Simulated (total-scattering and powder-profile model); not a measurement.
# What X-rays and neutrons weigh differently in Li₂TiFeO₄

Li₂TiFeO₄ in the tetragonal space group I4/mmm, with a = 4.244 Å and c = 8.030 Å (computed by DFT). Both functions were computed from this structure, cut at Q = 24 Å⁻¹.

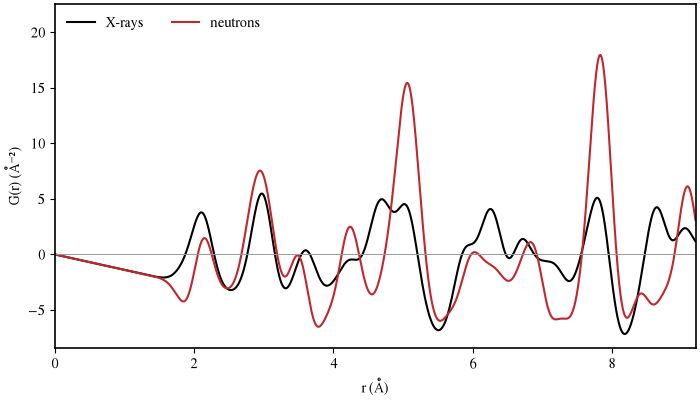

Every pair of atoms contributes at the same distance to both curves, but not with the same weight, since it counts by the product of what both atoms scatter. Ti–Fe pairs, nearest at 3.00 Å, have a weight of 4.95 with X-rays and −3.22 with neutrons (1 would be a pair of average scatterers). With a negative weight such pairs lower the curve where they lie. X-rays weigh atoms by their electrons (Fe 26, Ti 22, O 8 and Li 3), neutrons by nuclear scattering lengths (Fe 9.4 fm, Ti −3.4 fm, O 5.8 fm and Li −1.9 fm). The structure is taken as given: this run doesn't tell whether it is the form that the compound takes at room conditions.
